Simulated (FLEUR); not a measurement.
# GdCd: which magnetic order is lowest, part 2 of 3

Aim: find out whether GdCd carries moments, and which collinear order costs least.

FLEUR MaX-R8.1; PBE with U = 6 eV on Gd f; all-electron FLAPW, Dirac cores, scalar-relativistic bands.

So far, largest spin moment in the muffin-tin sphere (μB): step 2 (start 1: ferro +) 7.35.

## 3. Start 2: antiferro q=(0,0,1/2) +-

An opposed order shows whether neighbours prefer unlike signs.

This order needs a doubled cell of 4 atoms. The mesh is halved along the doubled vector, so that both cells sample the same points. The k list default-1 (kpts.xml, not shown) is a Γ-centred 6×6×3 mesh.

Input file inp.xml:

```
<?xml version="1.0" encoding="UTF-8" standalone="no"?>
<fleurInput fleurInputVersion="0.39">
   <comment>
      GdCd
   </comment>
   <calculationSetup>
      <cutoffs Kmax="3.6" Gmax="10.8" GmaxXC="10.8" numbands="0"/>
      <scfLoop itmax="130" minDistance="0.0001" maxIterBroyd="15" imix="Anderson" alpha="0.05" precondParam="0.0" spinf="2.0" sdNocoIR="T"/>
      <coreElectrons ctail="T" frcor="F" kcrel="0" coretail_lmax="0"/>
      <xcFunctional name="pbe" relativisticCorrections="F"/>
      <magnetism jspins="2"/>
      <soc l_soc="F" theta="0.0" phi="0.0" spav="F"/>
      <expertModes spex="0" secvar="F"/>
      <geometryOptimization l_f="F" forcealpha="1.0" forcemix="BFGS" epsdisp="0.00001" epsforce="0.00001"/>
      <ldaU l_linMix="F" mixParam="0.05" spinf="1.0"/>
   </calculationSetup>
   <cell>
      <bzIntegration valenceElectrons="72.0" mode="hist" fermiSmearingEnergy="0.00293995">
         <kPointListSelection listName="default-1"/>
         <xi:include xmlns:xi="http://www.w3.org/2001/XInclude" href="kpts.xml"> </xi:include>
      </bzIntegration>
      <xi:include xmlns:xi="http://www.w3.org/2001/XInclude" href="sym.xml"> </xi:include>
      <bulkLattice scale="1.0">
         <bravaisMatrix>
            <row-1>    7.1045892802777475     0.0000000000000000     0.0000000000000000</row-1>
            <row-2>    0.0000000000000000     7.1045892802777475     0.0000000000000000</row-2>
            <row-3>    0.0000000000000000     0.0000000000000000    14.2091785605554950</row-3>
         </bravaisMatrix>
      </bulkLattice>
   </cell>
   <atomSpecies>
      <species name="Gadolinium7.001" element="Gd" atomicNumber="64">
         <mtSphere radius="2.8" gridPoints="925" logIncrement="0.014"/>
         <atomicCutoffs lmax="10" lnonsphr="8"/>
         <electronConfig flipSpins="F">
            <coreConfig>(1s1/2) (2s1/2) (2p1/2) (2p3/2) (3s1/2) (3p1/2) (3p3/2) (4s1/2) (3d3/2) (3d5/2) (4p1/2) (4p3/2) (4d3/2) (4d5/2)</coreConfig>
            <valenceConfig>(5s1/2) (5p1/2) (5p3/2) (6s1/2) (4f5/2) (4f7/2) (5d3/2) (5d5/2)</valenceConfig>
            <stateOccupation state="(4f5/2)" spinUp="2.5005" spinDown="0.4995"/>
            <stateOccupation state="(4f7/2)" spinUp="4.0" spinDown="0.0"/>
            <stateOccupation state="(5d3/2)" spinUp="0.4" spinDown="0.0"/>
            <stateOccupation state="(5d5/2)" spinUp="0.6" spinDown="0.0"/>
         </electronConfig>
         <energyParameters s="6" p="6" d="5" f="4"/>
         <ldaU l="3" U="6.0" J="0.0" l_amf="F"/>
         <lo type="SCLO" l="0" n="5" eDeriv="0"/>
         <lo type="SCLO" l="1" n="5" eDeriv="0"/>
      </species>
      <species name="Gadolinium-7.001" element="Gd" atomicNumber="64">
         <mtSphere radius="2.8" gridPoints="925" logIncrement="0.014"/>
         <atomicCutoffs lmax="10" lnonsphr="8"/>
         <electronConfig flipSpins="F">
            <coreConfig>(1s1/2) (2s1/2) (2p1/2) (2p3/2) (3s1/2) (3p1/2) (3p3/2) (4s1/2) (3d3/2) (3d5/2) (4p1/2) (4p3/2) (4d3/2) (4d5/2)</coreConfig>
            <valenceConfig>(5s1/2) (5p1/2) (5p3/2) (6s1/2) (4f5/2) (4f7/2) (5d3/2) (5d5/2)</valenceConfig>
            <stateOccupation state="(4f5/2)" spinUp="0.4995" spinDown="2.5005"/>
            <stateOccupation state="(4f7/2)" spinUp="0.0" spinDown="4.0"/>
            <stateOccupation state="(5d3/2)" spinUp="0.0" spinDown="0.4"/>
            <stateOccupation state="(5d5/2)" spinUp="0.0" spinDown="0.6"/>
         </electronConfig>
         <energyParameters s="6" p="6" d="5" f="4"/>
         <ldaU l="3" U="6.0" J="0.0" l_amf="F"/>
         <lo type="SCLO" l="0" n="5" eDeriv="0"/>
         <lo type="SCLO" l="1" n="5" eDeriv="0"/>
      </species>
      <species name="Cadmium (Cd)" element="Cd" atomicNumber="48">
         <mtSphere radius="2.8" gridPoints="925" logIncrement="0.014"/>
         <atomicCutoffs lmax="10" lnonsphr="8"/>
         <electronConfig flipSpins="F">
            <coreConfig>(1s1/2) (2s1/2) (2p1/2) (2p3/2) (3s1/2) (3p1/2) (3p3/2) (4s1/2) (3d3/2) (3d5/2)</coreConfig>
            <valenceConfig>(4p1/2) (4p3/2) (5s1/2) (4d3/2) (4d5/2)</valenceConfig>
         </electronConfig>
         <energyParameters s="5" p="5" d="4" f="4"/>
         <lo type="SCLO" l="1" n="4" eDeriv="0"/>
      </species>
   </atomSpecies>
   <atomGroups>
      <atomGroup species="Gadolinium7.001">
         <relPos label="                   1">1.000/2.000 1.000/2.000 .0000000000</relPos>
         <force calculate="T" relaxXYZ="TTT"/>
      </atomGroup>
      <atomGroup species="Gadolinium-7.001">
         <relPos label="                   2">1.000/2.000 1.000/2.000 1.000/2.000</relPos>
         <force calculate="T" relaxXYZ="TTT"/>
      </atomGroup>
      <atomGroup species="Cadmium (Cd)">
         <relPos label="                   3">.0000000000 .0000000000 -1.000/4.000</relPos>
         <relPos label="                   4">.0000000000 .0000000000 1.000/4.000</relPos>
         <force calculate="T" relaxXYZ="TTT"/>
      </atomGroup>
   </atomGroups>
   <output dos="F" band="F" slice="F">
      <bandDOS minEnergy="-.5*Htr" maxEnergy="0.5*Htr" sigma="0.015" storeEVData="T"/>
      <plotting iplot="0" polar="F">
         <plot TwoD="T" vec1="  1.0  0.0  0.0" vec2="  0.0  1.0  0.0" vec3="  0.0  0.0  1.0" zero="  0.0  0.0  0.0" file="plot"/>
      </plotting>
      <moessbauerParams electricFieldGradient="F" isomerShift="F" coreHyperfine="F" valenceHyperfine="F"/>
   </output>
</fleurInput>
```

Input file crystal.txt:

```
GdCd
&input film=F cartesian=F /
3.75958674000  0.00000000000  0.00000000000
0.00000000000  3.75958674000  0.00000000000
0.00000000000  0.00000000000  7.51917348000
1.8897261246
1.0 1.0 1.0

4
64 0.50000000000  0.50000000000  0.25000000000 : 7.001
64 0.50000000000  0.50000000000  0.75000000000 : -7.001
48 0.00000000000  0.00000000000  0.00000000000
48 0.00000000000  0.00000000000  0.50000000000

&kpt div1=6 div2=6 div3=3 gamma=T /
```

Launch:

```bash
> OMP_NUM_THREADS=1 inpgen -f crystal.txt > inpgen.log  # inp.xml is then edited as shown
> OMP_NUM_THREADS=1 mpirun -n 4 fleur_MPI > fleur.log
```

Output:

```text
[banner, memory and clock lines left out]
Welcome to FLEUR        (www.flapw.de)
      MaX-Release 8.1          (www.max-centre.eu)

 ========== k-point set info ==========
 Selected k-point list: default-1
 k-point list type: mesh
 6 x 6 x 3
 Number of k points: 20

 ------------Calculation Setup---------------------------
 Number of PE/node        :            4
 Number of OMP-threads    :            1
 k-points in parallel     :            4
 pe's per k-point         :            1
 No of k-point loops      :            5
 Eigenvalue solver        :       lapack
 Number of basis functions:          612
 Approximate size of matrices (H+S) per k-point:         0.006 GB
 Iteration:     1   Distance:      22.05991516 me/bohr^3
 Iteration:     2   Distance:      21.03418855 me/bohr^3
 Iteration:     3   Distance:       6.41332455 me/bohr^3
 Iteration:     4   Distance:       2.42174272 me/bohr^3
 Iteration:     5   Distance:       0.66319141 me/bohr^3
 Iteration:     6   Distance:       0.43092222 me/bohr^3
 Iteration:     7   Distance:       0.32427932 me/bohr^3
 Iteration:     8   Distance:       0.07417313 me/bohr^3
 Iteration:     9   Distance:       0.04032086 me/bohr^3
 Iteration:    10   Distance:       0.03328148 me/bohr^3
 Iteration:    11   Distance:       0.02631299 me/bohr^3
 Iteration:    12   Distance:       0.00793525 me/bohr^3
 Iteration:    13   Distance:       0.00261439 me/bohr^3
 Iteration:    14   Distance:       0.00269073 me/bohr^3
 Iteration:    15   Distance:       0.00037996 me/bohr^3
 Iteration:    16   Distance:       0.00035247 me/bohr^3
 Iteration:    17   Distance:       0.00027223 me/bohr^3
 Iteration:    18   Distance:       0.00014209 me/bohr^3
 Iteration:    19   Distance:       0.00009358 me/bohr^3

 ********************************************************************
 Run finished successfully
 Stop message:
   all done
 ********************************************************************

--- out.xml (last complete iteration) ---
<iteration numberForCurrentRun="   19" overallNumber="   19">
         [... left out ...]
         <bandgap value="0.0001775717" units="eV"/>
         <sumValenceSingleParticleEnergies value="-35.0740545624" units="Htr"/>
         <FermiEnergy value="0.2870847780" units="Htr"/>
         <valenceDensity>
            <mtCharges spin="1">
               <mtCharge atomType="1" total="11.6233050" s="1.0996449" p="2.9900276" d="0.5634057" f="6.9690433"/>
               <mtCharge atomType="2" total="4.3244797" s="1.0794383" p="2.9550925" d="0.2733631" f="0.0154307"/>
               <mtCharge atomType="3" total="8.5871562" s="0.4231571" p="3.2987525" d="4.8598746" f="0.0040090"/>
            </mtCharges>
            <mtCharges spin="2">
               <mtCharge atomType="1" total="4.3244334" s="1.0794367" p="2.9550882" d="0.2733233" f="0.0154301"/>
               <mtCharge atomType="2" total="11.6232447" s="1.0996436" p="2.9900249" d="0.5633487" f="6.9690439"/>
               <mtCharge atomType="3" total="8.5871477" s="0.4231588" p="3.2987466" d="4.8598711" f="0.0040084"/>
            </mtCharges>
            <spinDependentCharge spin="1" total="36.0001207" interstitial="2.8780236" mtSpheres="33.1220971"/>
            <spinDependentCharge spin="2" total="35.9998793" interstitial="2.8779058" mtSpheres="33.1219735"/>
            <totalCharge value="72.0000000000"/>
         </valenceDensity>
         [... left out ...]
         <magneticMomentsInMTSpheres units="muBohr">
            <globalMagMoment atomType="1" vec="0.00000   0.00000   7.29887"/>
            <localMagMoment atomType="1" vec="0.00000   0.00000   7.29887"/>
            <globalMagMoment atomType="2" vec="0.00000   0.00000  -7.29877"/>
            <localMagMoment atomType="2" vec="0.00000   0.00000  -7.29877"/>
            <globalMagMoment atomType="3" vec="0.00000   0.00000   0.00001"/>
            <localMagMoment atomType="3" vec="0.00000   0.00000   0.00001"/>
         </magneticMomentsInMTSpheres>
         [... left out ...]
         <totalEnergy value="   -33753.1985157040" units="Htr">
            <sumOfEigenvalues value="   -20606.7748448085">
               <coreElectrons value="-20571.7007902461"/>
               <valenceElectrons value="-35.0740545624"/>
            </sumOfEigenvalues>
            <densityCoulombPotentialIntegral value="-55885.5386670009"/>
            <densityEffectivePotentialIntegral value="-56943.9768307332"/>
            <chargeDenXCDenIntegral value="-810.3247715134"/>
            <FockExchangeEnergyValence value="0.0000000000"/>
            <FockExchangeEnergyCore value="0.0000000000"/>
         [... left out ...]
            <dftUCorrection value="-1.5298592445"/>
            <tkbTimesEntropy value="0.0029136167"/>
            <freeEnergy value="-33753.2014293207"/>
            <extrapolationTo0K value="-33753.1999725123"/>
         </totalEnergy>
         [... left out ...]
         <ldaUDensityMatrixConvergence>
            <distance spin="1" distance="0.000000"/>
            <distance spin="2" distance="0.000000"/>
         </ldaUDensityMatrixConvergence>
         <densityConvergence units="me/bohr^3">
            <chargeDensity spin="1" distance="0.0000650593"/>
            <chargeDensity spin="2" distance="0.0000528645"/>
            <overallChargeDensity distance="0.0000727882"/>
            <spinDensity distance="0.0000935768"/>
         </densityConvergence>
      </iteration>
```

Elapsed: 47 s, on 4 MPI ranks of Arm Neoverse V1, shared host; peak memory 0.38 GiB; 3.1 min of CPU time.

Spin moment in the muffin-tin sphere by atom:

| atom | spin moment in the muffin-tin sphere (μB) |
| --- | --- |
| Gd1 | 7.30 |
| Gd2 | -7.30 |
| Cd3 | 0.00 |
| Cd4 | 0.00 |

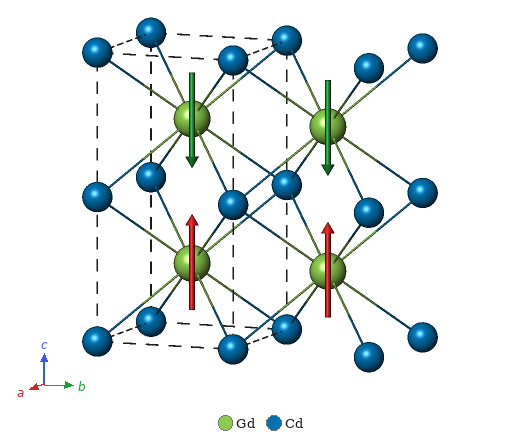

Spin moment in the muffin-tin sphere as arrows, the longest 7.30 μB. Up and down stand for the sign. Arrows give size and sign along the axis of quantisation, drawn up and down the page. The two directions have two colours. 1×2×1 cells are drawn. Some periodic images of atoms are drawn too.

Numbers from this step:

```yaml
free_energy: -918471.4011 eV
program_s_band_gap_on_this_mesh_in_a_metal_only_a_level_spacing: 1.78e-4 eV
magnetization: 0 μB
final_state: antiferromagnetic
```

It lies 34.3 meV a seeded atom over the first start, and its largest moment is 7.30 μB against 7.35 μB.

## 4. Order 3, typed as antiferro q=(1/2,1/2,1/2) +-

Reversing part of the moments tests the sign of the couplings between them.

This order needs a doubled cell of 4 atoms. The mesh is halved along the doubled vector, so that both cells sample the same points. The k list default-1 (kpts.xml, not shown) is a Γ-centred 3×6×6 mesh.

inp.xml, as its differences from that of step 3:

```diff
@@ -24,5 +24,5 @@
          <bravaisMatrix>
-            <row-1>    7.1045892802777475     0.0000000000000000     0.0000000000000000</row-1>
-            <row-2>    0.0000000000000000     7.1045892802777475     0.0000000000000000</row-2>
-            <row-3>    0.0000000000000000     0.0000000000000000    14.2091785605554950</row-3>
+            <row-1>   14.2091785605554950     0.0000000000000000     0.0000000000000000</row-1>
+            <row-2>    7.1045892802777475     7.1045892802777475     0.0000000000000000</row-2>
+            <row-3>    7.1045892802777475     0.0000000000000000     7.1045892802777475</row-3>
          </bravaisMatrix>
@@ -76,3 +76,3 @@
       <atomGroup species="Gadolinium7.001">
-         <relPos label="                   1">1.000/2.000 1.000/2.000 .0000000000</relPos>
+         <relPos label="                   1">1.000/2.000 1.000/2.000 1.000/2.000</relPos>
          <force calculate="T" relaxXYZ="TTT"/>
@@ -80,3 +80,3 @@
       <atomGroup species="Gadolinium-7.001">
-         <relPos label="                   2">1.000/2.000 1.000/2.000 1.000/2.000</relPos>
+         <relPos label="                   2">.0000000000 1.000/2.000 1.000/2.000</relPos>
          <force calculate="T" relaxXYZ="TTT"/>
@@ -84,4 +84,4 @@
       <atomGroup species="Cadmium (Cd)">
-         <relPos label="                   3">.0000000000 .0000000000 -1.000/4.000</relPos>
-         <relPos label="                   4">.0000000000 .0000000000 1.000/4.000</relPos>
+         <relPos label="                   3">-1.000/4.000 .0000000000 .0000000000</relPos>
+         <relPos label="                   4">1.000/4.000 .0000000000 .0000000000</relPos>
          <force calculate="T" relaxXYZ="TTT"/>
```

Input file crystal.txt:

```
GdCd
&input film=F cartesian=F /
7.51917348000  0.00000000000  0.00000000000
3.75958674000  3.75958674000  0.00000000000
3.75958674000  0.00000000000  3.75958674000
1.8897261246
1.0 1.0 1.0

4
64 0.75000000000  0.50000000000  0.50000000000 : 7.001
64 0.25000000000  0.50000000000  0.50000000000 : -7.001
48 0.00000000000  0.00000000000  0.00000000000
48 0.50000000000  0.00000000000  0.00000000000

&kpt div1=3 div2=6 div3=6 gamma=T /
```

Output:

```text
[banner, memory and clock lines left out]
Welcome to FLEUR        (www.flapw.de)
      MaX-Release 8.1          (www.max-centre.eu)

 ========== k-point set info ==========
 Selected k-point list: default-1
 k-point list type: mesh
 3 x 6 x 6
 Number of k points: 20

 [... set-up left out ...]
 Iteration:     1   Distance:      21.91331775 me/bohr^3
 Iteration:     2   Distance:      20.89687271 me/bohr^3
 Iteration:     3   Distance:       6.38391483 me/bohr^3
 Iteration:     4   Distance:       2.38311938 me/bohr^3
 Iteration:     5   Distance:       0.65254259 me/bohr^3
[...]
[... left out ...]
            <freeEnergy value="-33753.1977501286"/>
            <extrapolationTo0K value="-33753.1958377297"/>
         </totalEnergy>
         [... left out ...]
         <ldaUDensityMatrixConvergence>
            <distance spin="1" distance="0.000001"/>
            <distance spin="2" distance="0.000001"/>
         </ldaUDensityMatrixConvergence>
         <densityConvergence units="me/bohr^3">
            <chargeDensity spin="1" distance="0.0000624648"/>
            <chargeDensity spin="2" distance="0.0000620999"/>
            <overallChargeDensity distance="0.0000772854"/>
            <spinDensity distance="0.0000976906"/>
         </densityConvergence>
      </iteration>
```

Wall time 50 s (4 MPI ranks); peak memory 0.37 GiB; 3.3 min of CPU time.

Spin moment in the muffin-tin sphere by atom:

| atom | spin moment in the muffin-tin sphere (μB) |
| --- | --- |
| Gd1 | 7.19 |
| Gd2 | -7.19 |
| Cd3 | 0.00 |
| Cd4 | 0.00 |

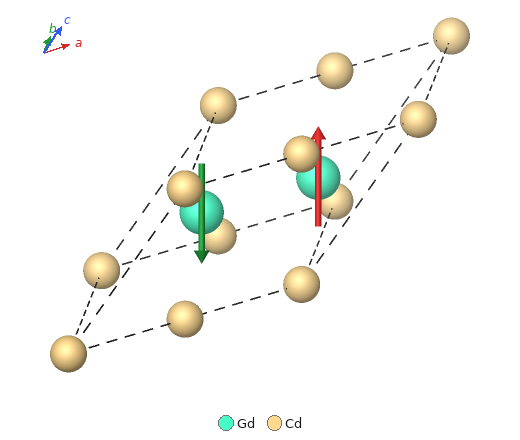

Spin moment in the muffin-tin sphere as arrows, the longest 7.19 μB. Up and down stand for the sign. Arrows give size and sign along the axis of quantisation, drawn up and down the page. The two directions have two colours. Some periodic images of atoms are drawn too.

Read from the output:

* free energy: -918471.3010 eV
* program's band gap on this mesh (in a metal only a level spacing): 0.04797 eV
* magnetization: 0 μB
* final state: antiferromagnetic

It lies 84.4 meV a seeded atom over the first start, and its largest moment is 7.19 μB against 7.35 μB.

## 5. Energies of the orders

Free energies are divided by the number of seeded atoms, so that cells of unlike size compare. Wavevectors q in the names are fractions of the primitive cell's reciprocal vectors.

Orders:

| start | final state | typed order kept | energy over the lowest (meV a seeded atom) | largest sphere moment (μB) | net moment (μB a primitive cell) | mesh matched | CPU time (s) |
| --- | --- | --- | --- | --- | --- | --- | --- |
| ferro + | ferromagnetic | yes | 0 | 7.348 | 7.74 | yes | 59 |
| antiferro q=(0,0,1/2) +- | antiferromagnetic | yes | 34.34 | 7.299 | 1.21e-4 | yes | 186.4 |
| antiferro q=(1/2,1/2,1/2) +- | antiferromagnetic | yes | 84.4 | 7.193 | 0 | yes | 197.9 |

[end of part 2 of 3]

[Logs and program files are shortened in this print: banners, set-up blocks, solver, clock and traceback lines can be left out without a mark of their own.]

[Logs are printed without paths, hosts, clocks, repeated set-up lines and the standing remarks that a program may print on its own settings, such as how far it seeks lower states.]

[Hosts, paths, dates, database ids (printed as entryN), source tags and the programs' standing remarks are cut or masked in the printed files.]

[Where a cell is said to come from a database of computed structures, the database is the Materials Project.]
